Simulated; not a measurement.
# Structure of Ru

Ru in the hexagonal space group P6₃/mmc, with a = 2.677 Å and c = 4.218 Å. Cell and atoms were relaxed with LDA.

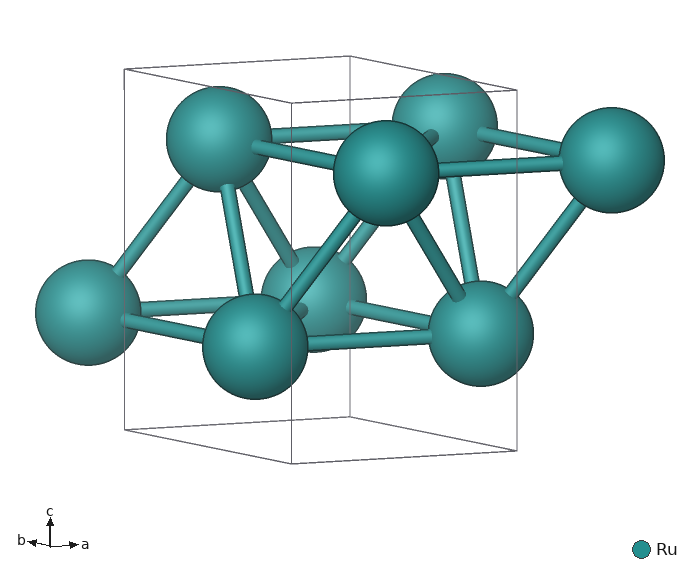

Thin lines mark the conventional cell.

Each Ru has twelve Ru neighbours, 2.61–2.68 Å away, at the corners of an anticuboctahedron.

With 2 formula units in a cell of 26.2 Å³ the density is 12.82 g/cm³.

Run time: 20 s on 2 threads of Arm Neoverse V2, shared host (cell relaxation, LDA, Ru, 2 atoms, k-mesh 16×16×9, cutoff 420 eV).
